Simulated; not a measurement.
# Run report: BaTiO₃, geometry relaxation (part 1 of 3)

- system: BaTiO₃ (P1, 30 atoms in the cell)
- method: DFT PBEsol, scalar-relativistic, plane waves, PAW, no spin polarisation

The structure derives from a Materials Project entry. It belongs to a series of runs on one base structure; here: the perfect supercell shaken and relaxed.

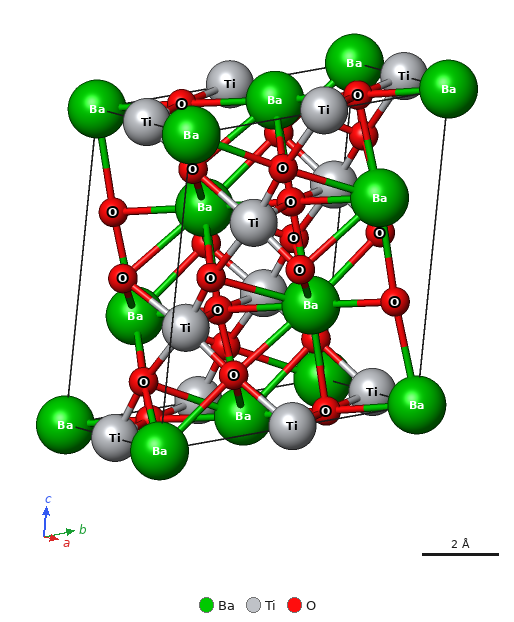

The input geometry (ball-and-stick view of the cell of the calculation, set on other vectors, seen slightly off an axis). An atom can appear more than once, as a periodic image.

**Input file**
```yaml
crystal:
  lattice:
    - [3.9499158408, 0.0, -5.6773134618]
    - [-3.9499158408, 0.0, -5.6773134618]
    - [0.0, 8.4853537587, -2.8386567309]
  atoms:
    - { symbol: Ba, position: [0.3328532053, 0.3290201849, 0.6638566163] }
    - { symbol: Ba, position: [0.1698599258, 0.1573140391, 0.3336203075] }
    - { symbol: Ba, position: [1.0006707892, 0.9988460783, 0.0011157041] }
    - { symbol: Ba, position: [0.8312905232, 0.8341589522, 0.666925678] }
    - { symbol: Ba, position: [0.6665107212, 0.6597589047, 0.3334907625] }
    - { symbol: Ba, position: [0.4915856048, 0.4988704434, 1.0063911045] }
    - { symbol: Ti, position: [0.8209317301, 0.3255601733, 0.664463365] }
    - { symbol: Ti, position: [0.6610604124, 0.1493140573, 0.3408977675] }
    - { symbol: Ti, position: [0.4842842765, 0.9998881698, -0.0019610326] }
    - { symbol: Ti, position: [0.3343799389, 0.8249272678, 0.666839464] }
    - { symbol: Ti, position: [0.1654131095, 0.6534007423, 0.3337057419] }
    - { symbol: Ti, position: [0.9964282923, 0.482635378, 0.0004996084] }
    - { symbol: O, position: [0.666694139, 0.1846491147, 0.8254087083] }
    - { symbol: O, position: [0.5116659199, 0.0094018335, 0.4993218621] }
    - { symbol: O, position: [0.332060571, 0.8428800171, 0.1608230314] }
    - { symbol: O, position: [0.1656639182, 0.6788696744, 0.8246794286] }
    - { symbol: O, position: [0.0154680129, 0.5175553806, 0.4959961039] }
    - { symbol: O, position: [0.8519285292, 0.3334393412, 0.1585202035] }
    - { symbol: O, position: [0.7683235753, 0.2528671651, 0.5072202672] }
    - { symbol: O, position: [0.5910627884, 0.0840554881, 0.1737093031] }
    - { symbol: O, position: [0.4228061714, 0.9353147637, 0.8301203402] }
    - { symbol: O, position: [0.2627460784, 0.756406318, 0.498073587] }
    - { symbol: O, position: [0.0963733238, 0.578493294, 0.1829814903] }
    - { symbol: O, position: [0.9277580948, 0.4266154082, 0.8283608785] }
    - { symbol: O, position: [0.5954597629, 0.5949408626, 0.6633890631] }
    - { symbol: O, position: [0.4149806604, 0.4253931301, 0.333063706] }
    - { symbol: O, position: [0.2598077255, 0.2524335103, 1.0032731603] }
    - { symbol: O, position: [0.0940116591, 0.0875530657, 0.6684093219] }
    - { symbol: O, position: [0.9282309463, 0.9121549259, 0.3316883164] }
    - { symbol: O, position: [0.7621894037, 0.7518872851, 0.9990705875] }
basis:
  ecutwfc: 420
  xc_grid: 2
kpoints:
  mp_grid: { grid: [2, 2, 2], shift: [0.5, 0.5, 0.5] }
hamiltonian:
  xc: pbesol
scf:
  occupations: { method: gaussian, width: 0.02 }
output:
  forces: true
  stress: false
  eigenvalues: true
relax:
  adjacent_minimum: "off"
  f_tol: 0.03
  max_steps: 25
```

Command:
```bash
dft run input.yaml --threads 8 --pin off --max-ram 16384MiB --backend cpu --events-out ev --progress --plain --runs-dir out
```

**Output**
```
Engine: dft, aarch64-unknown-linux-gnu
Pseudopotentials: kind: paw
Pseudopotential: Ba, paw, valence charge 10, recommended cutoff 420 eV (normal), Ba.paw
Pseudopotential: Ti, paw, valence charge 12, recommended cutoff 420 eV (normal), Ti.paw
Pseudopotential: O, paw, valence charge 6, recommended cutoff 420 eV (normal), O.paw
Functional definition: PBEsol
  exchange = pbesol_x
  correlation = pbesol_c
Crystal: 30 atoms, lattice volume = 380.567 Å³
Basis set: ecut = 420 eV, 7453 PW (Γ), exchange–correlation on 96×96×120 points (8 copies of the dense FFT grid, shifted against one another)
Bands: 150, of which v1, the nominal top of the filled ones, is band 120 counted from 1 (119 counted from 0)
Symmetry: 1 space group operations
Space group: P1 (ITA 1), of the structure as read, at distance tolerance 7.2e-5 Å
k-points: 4 of 8 (time reversal used)
Non-local potential: Ba, projectors of the file, l = 0: 3, l = 1: 2, l = 2: 2, l = 3: 2
Non-local potential: Ti, projectors of the file, l = 0: 3, l = 1: 2, l = 2: 3, l = 3: 1
Non-local potential: O, projectors of the file, l = 0: 2, l = 1: 2, l = 2: 1
PAW form: soft (Blöchl's): semilocal exchange-correlation on the pseudo side does not see the compensation charge
PAW frozen core: Ba, regenerated for the run's functional, and the local potential with it (the file was generated under x = pbe(κ = 0.804, μ = 0.2195149727645171), c = pbe(β = 0.06672455060314922))
PAW frozen core: Ti, regenerated for the run's functional, and the local potential with it (the file was generated under x = pbe(κ = 0.804, μ = 0.2195149727645171), c = pbe(β = 0.06672455060314922))
PAW frozen core: O, regenerated for the run's functional, and the local potential with it (the file was generated under x = pbe(κ = 0.804, μ = 0.2195149727645171), c = pbe(β = 0.06672455060314922))
PAW one-centre angular grid: Ba, 194 points (default); XC on 64 Gauss nodes
PAW one-centre angular grid: Ti, 590 points (default); XC on 64 Gauss nodes
PAW one-centre angular grid: O, 110 points (default); XC on 64 Gauss nodes
Initial density: superposition of atomic densities (neutral atoms: chi_scale 0, normalization atom), corrected by the library's trained network
Initial wavefunctions: pseudopotential atomic-orbital guess
Functional: x = pbesol(κ = 0.804, μ = 0.12345679012345678), c = pbesol(β = 0.046)
SCF iter   1: F=—  HF=-60164.292488 eV  |F-HF|=—  |Δ(HF+E_count)|=         —  Δρ=1.68e-2  dr2=9.16e-1  ethr=1.77e-3  ⟨swp⟩=6.0  Hψ=2486  notcnv=0  defer=15
preconditioner: auto → Resta (q_TF=auto, 2.527 Å⁻¹)  ε∞=5.8  [insulator: Δε(μ)=2.136 eV  Ē_g=12.066 eV  σ=0.020 eV  W_gap=1.00  n_scr=102 (ndim 8)  ℏωp=26.4 eV  f_vac=0.000  D(μ)=0.00/eV (n_scr^D=0)  ε∞_Penn≈5.8]
SCF iter   2: F=—  HF=-60164.096888 eV  |F-HF|=—  |Δ(HF+E_count)|=   1.96e-1  Δρ=4.07e-3  dr2=7.32e-2  ethr=3.82e-4  ⟨swp⟩=2.0  Hψ=926  notcnv=0  defer=96
SCF iter   3: F=—  HF=-60164.087943 eV  |F-HF|=—  |Δ(HF+E_count)|=   8.95e-3  Δρ=1.31e-3  dr2=7.14e-3  ethr=3.05e-5  ⟨swp⟩=2.0  Hψ=744  notcnv=0  defer=96
SCF iter   4: F=—  HF=-60164.086923 eV  |F-HF|=—  |Δ(HF+E_count)|=   1.02e-3  Δρ=1.19e-4  dr2=4.90e-5  ethr=2.98e-6  ⟨swp⟩=2.0  Hψ=1008  notcnv=0  defer=96
iter 5 did not close the SCF: its close was put off for the readings that it lacked (scf_convergence_deferred on its scf_iter line)
SCF iter   5: F=-60164.086938 eV  HF=-60164.086940 eV  |F-HF|=1.59e-6  |Δ(HF+E_count)|=   1.66e-5  Δρ=3.81e-5  dr2=4.35e-6  ethr=2.04e-8  ⟨swp⟩=2.0  Hψ=984  notcnv=0  defer=96
SCF iter   6: F=-60164.086940 eV  HF=-60164.086940 eV  |F-HF|=3.69e-8  |Δ(HF+E_count)|=   5.09e-7  Δρ=1.04e-5  dr2=3.76e-7  ethr=1.81e-9  ⟨swp⟩=9.8  Hψ=2860  notcnv=0
SCF 1 converged in 6 iterations: F = -60164.086940 eV  dr2 = 3.76e-7
  greatest PAW one-centre occupation: 0.999 electrons in one spin orbital (limit 2), on the Ti atom at site 10 (counted from 0), in its partial waves of l = 0
relax step   1: F+E_penalty+E_count = -60164.08694037 eV  Δ(F+E_penalty+E_count) = +0.000e0 eV  max|allowed force component| = 2.070e0 eV/Å  Δτ_max = 0.0000 Å  (6 SCF iters, dr2 threshold 2.25e-5 eV, accepted)
Initial density: handed on by an earlier stage of this run
Initial wavefunctions: those handed on with the density
iter 1 solved again at ethr=6.96e-4 eV; its pass at ethr=3.10e-3 eV (dr2=1.67e0 eV) is discarded
SCF iter   1: F=—  HF=-60164.891471 eV  |F-HF|=—  |Δ(HF+E_count)|=         —  Δρ=1.40e-2  dr2=1.69e0  ethr=6.96e-4  ⟨swp⟩=1.0  Hψ=2243  notcnv=0  defer=56
preconditioner: auto → Resta (q_TF=auto, 2.527 Å⁻¹)  ε∞=5.7  [insulator: Δε(μ)=2.329 eV  Ē_g=12.135 eV  σ=0.020 eV  W_gap=1.00  n_scr=102 (ndim 8)  ℏωp=26.4 eV  f_vac=0.000  D(μ)=0.00/eV (n_scr^D=0)  ε∞_Penn≈5.7]
SCF iter   2: F=—  HF=-60164.599963 eV  |F-HF|=—  |Δ(HF+E_count)|=   2.92e-1  Δρ=5.85e-3  dr2=4.28e-1  ethr=6.96e-4  ⟨swp⟩=2.0  Hψ=815  notcnv=0  defer=56
SCF iter   3: F=—  HF=-60164.489557 eV  |F-HF|=—  |Δ(HF+E_count)|=   1.10e-1  Δρ=1.29e-3  dr2=1.85e-2  ethr=1.78e-4  ⟨swp⟩=2.8  Hψ=821  notcnv=0  defer=95
SCF iter   4: F=—  HF=-60164.485163 eV  |F-HF|=—  |Δ(HF+E_count)|=   4.39e-3  Δρ=4.74e-4  dr2=9.58e-4  ethr=7.73e-6  ⟨swp⟩=2.2  Hψ=944  notcnv=0  defer=97
SCF iter   5: F=—  HF=-60164.485184 eV  |F-HF|=—  |Δ(HF+E_count)|=   2.04e-5  Δρ=1.00e-4  dr2=3.55e-5  ethr=3.99e-7  ⟨swp⟩=2.0  Hψ=981  notcnv=0  defer=97
SCF iter   6: F=-60164.485196 eV  HF=-60164.485198 eV  |F-HF|=2.19e-6  |Δ(HF+E_count)|=   1.45e-5  Δρ=4.30e-5  dr2=5.17e-6  ethr=1.48e-8  ⟨swp⟩=12.5  Hψ=2685  notcnv=0
SCF 2 converged in 6 iterations: F = -60164.485196 eV  dr2 = 5.17e-6
relax step   2: F+E_penalty+E_count = -60164.48519599 eV  Δ(F+E_penalty+E_count) = -3.983e-1 eV  max|allowed force component| = 1.309e0 eV/Å  Δτ_max = 0.1949 Å  (6 SCF iters, dr2 threshold 1.00e-4 eV, accepted)
iter 1 solved again at ethr=5.86e-4 eV; its pass at ethr=3.10e-3 eV (dr2=1.41e0 eV) is discarded
SCF iter   1: F=—  HF=-60165.234895 eV  |F-HF|=—  |Δ(HF+E_count)|=         —  Δρ=1.19e-2  dr2=1.41e0  ethr=5.86e-4  ⟨swp⟩=1.0  Hψ=2034  notcnv=0  defer=59
preconditioner: auto → Resta (q_TF=auto, 2.527 Å⁻¹)  ε∞=5.8  [insulator: Δε(μ)=2.276 eV  Ē_g=12.086 eV  σ=0.020 eV  W_gap=1.00  n_scr=102 (ndim 8)  ℏωp=26.4 eV  f_vac=0.000  D(μ)=0.00/eV (n_scr^D=0)  ε∞_Penn≈5.8]
SCF iter   2: F=—  HF=-60164.991064 eV  |F-HF|=—  |Δ(HF+E_count)|=   2.44e-1  Δρ=5.19e-3  dr2=3.83e-1  ethr=5.86e-4  ⟨swp⟩=2.8  Hψ=746  notcnv=0  defer=59
SCF iter   3: F=—  HF=-60164.891034 eV  |F-HF|=—  |Δ(HF+E_count)|=   1.00e-1  Δρ=1.17e-3  dr2=1.55e-2  ethr=1.60e-4  ⟨swp⟩=2.8  Hψ=813  notcnv=0  defer=99
SCF iter   4: F=—  HF=-60164.887346 eV  |F-HF|=—  |Δ(HF+E_count)|=   3.69e-3  Δρ=4.56e-4  dr2=8.70e-4  ethr=6.48e-6  ⟨swp⟩=2.5  Hψ=970  notcnv=0  defer=101
iter 5 did not close the SCF: its close was put off for the readings that it lacked (scf_convergence_deferred on its scf_iter line)
SCF iter   5: F=-60164.887355 eV  HF=-60164.887353 eV  |F-HF|=1.27e-6  |Δ(HF+E_count)|=   6.99e-6  Δρ=9.01e-5  dr2=2.54e-5  ethr=3.63e-7  ⟨swp⟩=2.0  Hψ=979  notcnv=0  defer=101
SCF iter   6: F=-60164.887363 eV  HF=-60164.887364 eV  |F-HF|=1.41e-6  |Δ(HF+E_count)|=   1.06e-5  Δρ=3.63e-5  dr2=3.45e-6  ethr=1.06e-8  ⟨swp⟩=10.0  Hψ=2600  notcnv=0
SCF 3 converged in 6 iterations: F = -60164.887363 eV  dr2 = 3.45e-6
  greatest PAW one-centre occupation: 0.999 electrons in one spin orbital (limit 2), on the Ti atom at site 9 (counted from 0), in its partial waves of l = 0
relax step   3: F+E_penalty+E_count = -60164.88736257 eV  Δ(F+E_penalty+E_count) = -4.022e-1 eV  max|allowed force component| = 2.146e-1 eV/Å  Δτ_max = 0.1777 Å  (6 SCF iters, dr2 threshold 1.00e-4 eV, accepted)
SCF iter   1: F=—  HF=-60164.925252 eV  |F-HF|=—  |Δ(HF+E_count)|=         —  Δρ=5.07e-3  dr2=8.28e-2  ethr=1.02e-3  ⟨swp⟩=3.0  Hψ=1086  notcnv=0  defer=99
preconditioner: auto → Resta (q_TF=auto, 2.527 Å⁻¹)  ε∞=5.8  [insulator: Δε(μ)=2.395 eV  Ē_g=12.067 eV  σ=0.020 eV  W_gap=1.00  n_scr=102 (ndim 8)  ℏωp=26.4 eV  f_vac=0.000  D(μ)=0.00/eV (n_scr^D=0)  ε∞_Penn≈5.8]
SCF iter   2: F=—  HF=-60164.907721 eV  |F-HF|=—  |Δ(HF+E_count)|=   1.75e-2  Δρ=2.71e-3  dr2=2.64e-2  ethr=3.45e-5  ⟨swp⟩=2.0  Hψ=713  notcnv=0  defer=99
SCF iter   3: F=—  HF=-60164.900186 eV  |F-HF|=—  |Δ(HF+E_count)|=   7.53e-3  Δρ=2.88e-4  dr2=2.28e-4  ethr=1.10e-5  ⟨swp⟩=2.0  Hψ=888  notcnv=0  defer=99
SCF iter   4: F=—  HF=-60164.899675 eV  |F-HF|=—  |Δ(HF+E_count)|=   5.11e-4  Δρ=8.11e-5  dr2=2.39e-5  ethr=9.51e-8  ⟨swp⟩=2.0  Hψ=940  notcnv=0  defer=99
iter 5 did not close the SCF: its close was put off for the readings that it lacked (scf_convergence_deferred on its scf_iter line)
SCF iter   5: F=-60164.899676 eV  HF=-60164.899676 eV  |F-HF|=5.93e-7  |Δ(HF+E_count)|=   1.30e-6  Δρ=2.06e-5  dr2=1.72e-6  ethr=9.95e-9  ⟨swp⟩=2.0  Hψ=957  notcnv=0  defer=99
SCF iter   6: F=-60164.899676 eV  HF=-60164.899676 eV  |F-HF|=8.73e-8  |Δ(HF+E_count)|=   5.71e-8  Δρ=7.20e-6  dr2=1.60e-7  ethr=7.18e-10  ⟨swp⟩=10.2  Hψ=2582  notcnv=0
SCF 4 converged in 6 iterations: F = -60164.899676 eV  dr2 = 1.60e-7
relax step   4: F+E_penalty+E_count = -60164.89967629 eV  Δ(F+E_penalty+E_count) = -1.231e-2 eV  max|allowed force component| = 3.931e-2 eV/Å  Δτ_max = 0.0557 Å  (6 SCF iters, dr2 threshold 2.88e-6 eV, accepted)
SCF iter   1: F=—  HF=-60164.904428 eV  |F-HF|=—  |Δ(HF+E_count)|=         —  Δρ=1.51e-3  dr2=7.11e-3  ethr=2.71e-5  ⟨swp⟩=3.0  Hψ=1174  notcnv=0  defer=101
preconditioner: auto → Resta (q_TF=auto, 2.527 Å⁻¹)  ε∞=5.8  [insulator: Δε(μ)=2.383 eV  Ē_g=12.081 eV  σ=0.020 eV  W_gap=1.00  n_scr=102 (ndim 8)  ℏωp=26.4 eV  f_vac=0.000  D(μ)=0.00/eV (n_scr^D=0)  ε∞_Penn≈5.8]
SCF iter   2: F=—  HF=-60164.902759 eV  |F-HF|=—  |Δ(HF+E_count)|=   1.67e-3  Δρ=8.03e-4  dr2=2.22e-3  ethr=2.96e-6  ⟨swp⟩=1.0  Hψ=692  notcnv=0  defer=101
SCF iter   3: F=—  HF=-60164.902096 eV  |F-HF|=—  |Δ(HF+E_count)|=   6.63e-4  Δρ=8.56e-5  dr2=1.79e-5  ethr=9.24e-7  ⟨swp⟩=2.0  Hψ=865  notcnv=0  defer=101
SCF iter   4: F=—  HF=-60164.901572 eV  |F-HF|=—  |Δ(HF+E_count)|=   5.25e-4  Δρ=2.66e-5  dr2=1.95e-6  ethr=7.48e-9  ⟨swp⟩=2.0  Hψ=974  notcnv=0  defer=101
SCF iter   5: F=—  HF=-60164.901572 eV  |F-HF|=—  |Δ(HF+E_count)|=   1.06e-7  Δρ=6.23e-6  dr2=1.44e-7  ethr=8.12e-10  ⟨swp⟩=2.0  Hψ=937  notcnv=0  defer=101
SCF iter   6: F=-60164.901572 eV  HF=-60164.901572 eV  |F-HF|=6.77e-9  |Δ(HF+E_count)|=   8.80e-9  Δρ=2.01e-6  dr2=1.37e-8  ethr=4.17e-11  ⟨swp⟩=11.0  Hψ=2726  notcnv=0
SCF 5 converged in 6 iterations: F = -60164.901572 eV  dr2 = 1.37e-8
  greatest PAW one-centre occupation: 0.999 electrons in one spin orbital (limit 2), on the Ti atom at site 6 (counted from 0), in its partial waves of l = 0
relax step   5: F+E_penalty+E_count = -60164.90157167 eV  Δ(F+E_penalty+E_count) = -1.895e-3 eV  max|allowed force component| = 2.898e-3 eV/Å  Δτ_max = 0.0132 Å  (6 SCF iters, accepted)
```

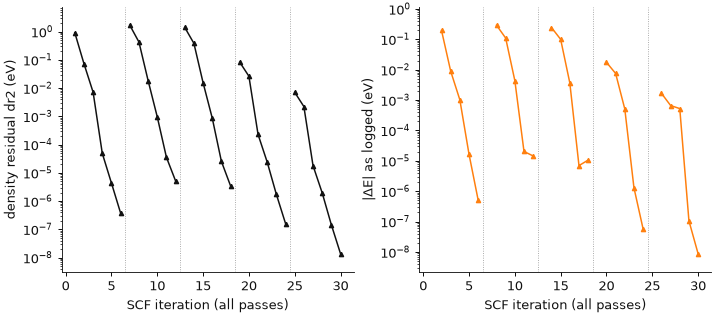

Convergence of the self-consistent field: density residual dr2 and size of the energy change against the SCF iteration. The dotted lines part the SCF passes of the relaxation: geometry steps, rejected trials and re-solves on a re-selected basis. The 5 passes take 6 iterations each, 30 in all.

The PBEsol relaxation behind this (30 atoms in its input) needed 23 s (wall time) on 8 threads of Arm Neoverse V2, with a peak memory of 1.4 GiB. The host was shared, so the time is rough. The program was a development build.
